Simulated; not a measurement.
# Phonons of Zr

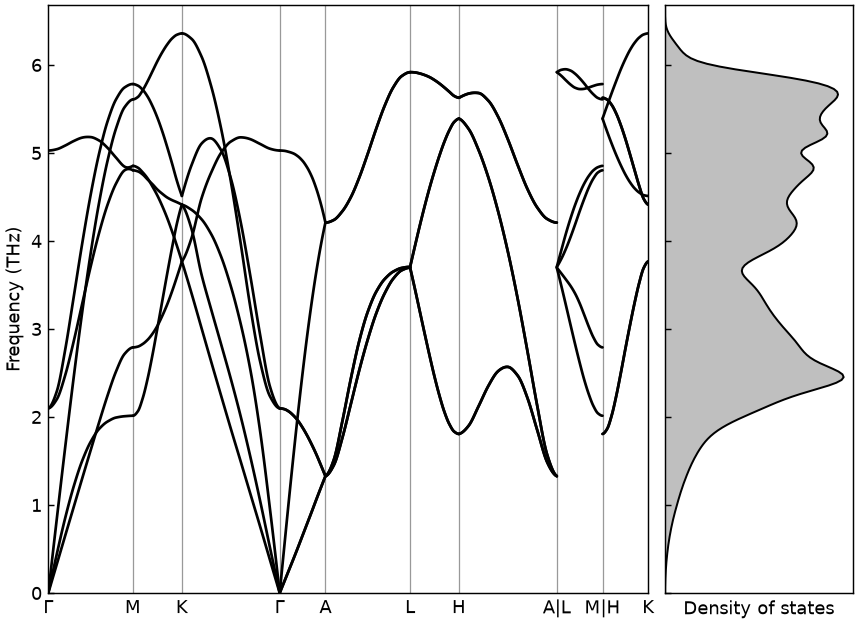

Zirconium (Zr) in the hexagonal space group P6₃/mmc; a = 3.185 Å and c = 5.110 Å. Frequencies computed with PBE+D3(BJ) by linear response on a 3 × 3 × 2 mesh of wavevectors (a plane-wave cutoff of 420 eV and 18 × 18 × 10 k-points), at the computed lattice constants. The density of states beside it is slightly smoothed.

On the lines shown the spectrum ends at 6.36 THz, at K. Half of the modes lie below 4.05 THz. Next to Γ, towards M, the slopes of the three acoustic branches are 1.8, 2.4 and 4.6 km/s; these are the speeds of sound in that direction. With these modes the heat capacity at 300 K is 96 % of the Dulong–Petit value. The zero-point energy comes to 24.3 meV per atom.

Cost of the run (DFPT phonons, PBE+D3(BJ), Zr, 2 atoms, k-mesh 18×18×10, cutoff 420 eV, q-mesh 3×3×2): 84 s of wall time on 8 threads of Arm Neoverse V2, shared host.
